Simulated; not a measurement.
# Zone-centre vibrations of CdAs₂

CdAs₂ (space group I4₁22, No. 98); a = 7.952 Å and c = 4.665 Å. Zone-centre modes computed with PBEsol by linear response (a plane-wave cutoff of 420 eV and 8 × 8 × 8 k-points), at the computed lattice constants. Each line is drawn with a width of 10 cm⁻¹, chosen for the plot; the lines are those of transverse modes, and the longitudinal ones of polar modes lie higher.

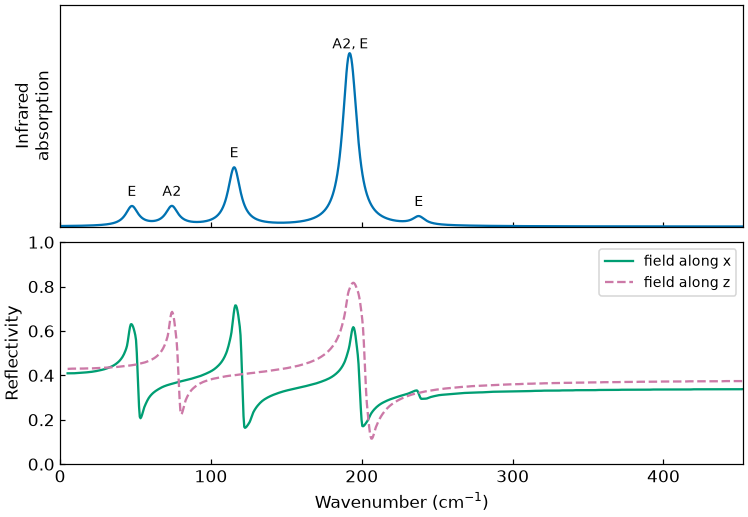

## Questions

1. At which wavenumber is the strongest infrared line?
2. How many lines does the infrared spectrum show, counting those above 3 % of the strongest?

## Answers

1. 190.9 cm⁻¹.
2. Six, although there are 15 optical modes at the zone centre.

| frequency (cm⁻¹) | modes | symmetry | infrared (strongest = 100) |
| --- | --- | --- | --- |
| 47.6 | 2 | E | 17 |
| 74.1 | 1 | A2 | 17 |
| 108.0 | 1 | B1 | 0 |
| 115.4 | 2 | E | 52 |
| 134.0 | 1 | B1 | 0 |
| 183.8 | 1 | B2 | 0 |
| 190.9 | 1 | A2 | 100 |
| 193.9 | 2 | E | 67 |
| 216.6 | 1 | A1 | 0 |
| 237.8 | 2 | E | 7.2 |
| 251.9 | 1 | B2 | 0 |

The reflectivity treats each mode as an oscillator whose damping is assumed to be 2 % of its frequency.

Cost of the run (DFPT phonons, PBEsol, CdAs2, 6 atoms, k-mesh 8×8×8, cutoff 420 eV): 47 min of wall time on 4 threads of AMD EPYC 7571, shared host.
